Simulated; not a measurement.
# Magnetic couplings in KNiF₃

KNiF₃ (space group Pm3̄m, No. 221); a = 4.000 Å. The couplings belong to the antiferromagnetic state, calculated with the PBEsol+U functional (a plane-wave cutoff of 420 eV and 4 × 8 × 8 k-points for the magnetic cell of 10 atoms), with U = 6 eV on Ni d; the moments are 1.72 μB on Ni, counted near the atoms alone. They come from small turns of the moments, whose directions were held while everything else could respond. Energies follow E = −Σ J(ij) e(i)·e(j) over all i ≠ j (each pair enters twice) with unit vectors e; J > 0 favours parallel moments.

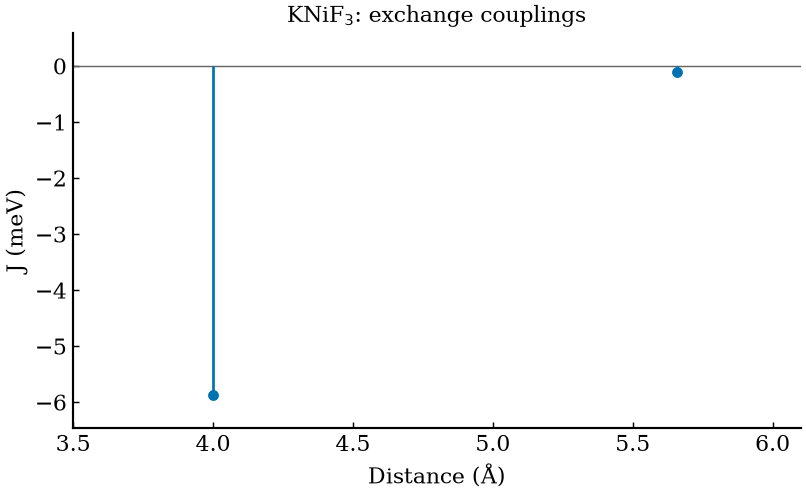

Pairs Ni–Ni at 4.00 Å (6 neighbours) have the strongest coupling: −5.87 meV, which favours antiparallel moments. No pair farther apart than 4.00 Å has more than a tenth of the largest coupling (pairs were taken out to 12.0 Å). As a check, the couplings were set against total energies of other collinear orders: the costliest of the three lies 72.8 meV a magnetic atom above this state in self-consistent runs, and 70.5 meV by the couplings. The measured Néel temperature is about 245 K (arXiv:2110.13026).

What the underlying runs cost (PBEsol+U, spin-polarised, KNiF3, cutoff 420 eV), all on 4 threads of Intel Xeon Platinum 8488C (Sapphire Rapids), shared host:

| run | atoms | k-mesh | wall time |
| --- | --- | --- | --- |
| SCF | 5 | 8×8×8 | 4.2 s |
| SCF | 10 | 8×8×4 | 6.8 s |
| SCF | 10 | 8×4×8 | 6.9 s |
| SCF, exchange couplings and bands, from a saved state | 10 | 4×8×8 | 1.8 min |

Each time is that of one step. Some steps read the files of earlier runs, which need not all be listed here.
